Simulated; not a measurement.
**Single-point calculation of CH6BSi (charge +1)**

CH6BSi, charge +1, computed with RKS PBE0-D4/def2-TZVPP.

The geometry is a minimum found at another level. The geometry comes from this level: PBE0-D4/def2-TZVP.

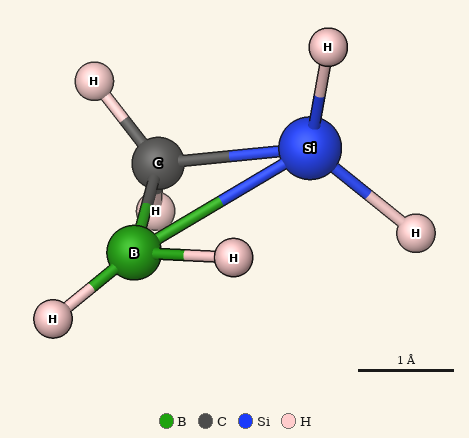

**Figure 1.** The input geometry (ball-and-stick view, seen at a tilt).

## Input
```yaml
crystal:
  periodic: [false, false, false]
  atoms:
    - {symbol: B, position_ang: [0.164504, 0.201842, -1.075039]}
    - {symbol: C, position_ang: [0.699708, -0.699100, 0.052346]}
    - {symbol: Si, position_ang: [-0.572549, 0.229708, 0.975195]}
    - {symbol: H, position_ang: [0.351055, 0.407137, -2.224955]}
    - {symbol: H, position_ang: [-0.792395, 0.986436, -0.638678]}
    - {symbol: H, position_ang: [1.754236, -0.529060, 0.291171]}
    - {symbol: H, position_ang: [0.546345, -1.768129, -0.125678]}
    - {symbol: H, position_ang: [-0.210596, 1.474054, 1.671625]}
    - {symbol: H, position_ang: [-1.940307, -0.302898, 1.074023]}
basis:
  gaussian: {orbitals: def2-TZVPP}
total_charge: 1
hamiltonian: {xc: pbe0, dispersion: d4}
output: {orbitals: {seedname: orbitals}}
```

Hardware: 2 threads of Arm Neoverse V1, 23 GiB of memory available, shared host.

Command:
```bash
dft run in.yaml --threads 2 --pin off --events-out ev --progress --plain --max-ram 4352MiB
```

## Log
```
Functional definition: PBE0
  name "PBE0"
  cite "Adamo & Barone, J. Chem. Phys. 110, 6158 (1999) doi:10.1063/1.478522"
  cite "Perdew, Burke & Ernzerhof, Phys. Rev. Lett. 77, 3865 (1996) doi:10.1103/PhysRevLett.77.3865"
  parent pbe
  parameter a = 0.25
  parameter kappa = 0.804
  parameter beta = 0.06672455060314922
  exchange = (1 - a)*pbe_x(kappa = kappa, mu = beta*pi^2/3) + a*exact_x
  correlation = pbe_c(beta = beta)
994 factors; their error is unknown
mean field evaluation 1: about -9663.9270 eV, gradient 6.9e1 eV
mean field evaluation 2: about -9653.8990 eV, gradient 8.3e1 eV
mean field evaluation 4: about -9674.8605 eV, gradient 2.8e0 eV
mean field evaluation 8: about -9674.8894 eV, gradient 5.7e-2 eV
mean field -9674.88939060 eV, -355.5456272291 hartree, gradient 1.5e-5 eV, S^2 0.000000; 0 other end points of the search recorded, 0 dependent functions left out
reference -9674.88942329 eV, -355.5456284302 hartree; 15, 15 occupied and 173, 173 virtual orbitals, 994 factors
Total energy: -9674.98759500 eV, -355.5492361741 hartree
```

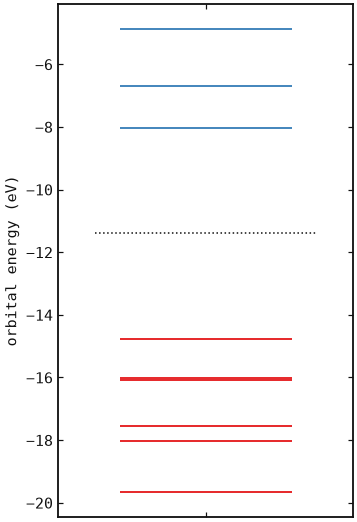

**Figure 2.** Orbital energies near the frontier; the dotted line parts filled from empty levels, and levels within 0.02 eV of each other stand side by side. Highest filled −14.76 eV, lowest empty −8.04 eV, 6.72 eV apart.

## Key numbers

```json
{"quantity": "outcome", "value": "converged"}
{"quantity": "total energy", "value": "−9674.9876 eV"}
{"quantity": "mean-field energy", "value": "−9674.8894 eV"}
{"quantity": "dispersion energy", "value": "−0.0982 eV"}
{"quantity": "SCF solution under orbital rotations", "value": "stable"}
{"quantity": "HOMO", "value": "−14.76 eV"}
{"quantity": "LUMO", "value": "−8.04 eV"}
{"quantity": "wall time", "value": "2.5 s (CPU time 4.8 s)"}
{"quantity": "peak memory", "value": "0.36 GiB"}
```
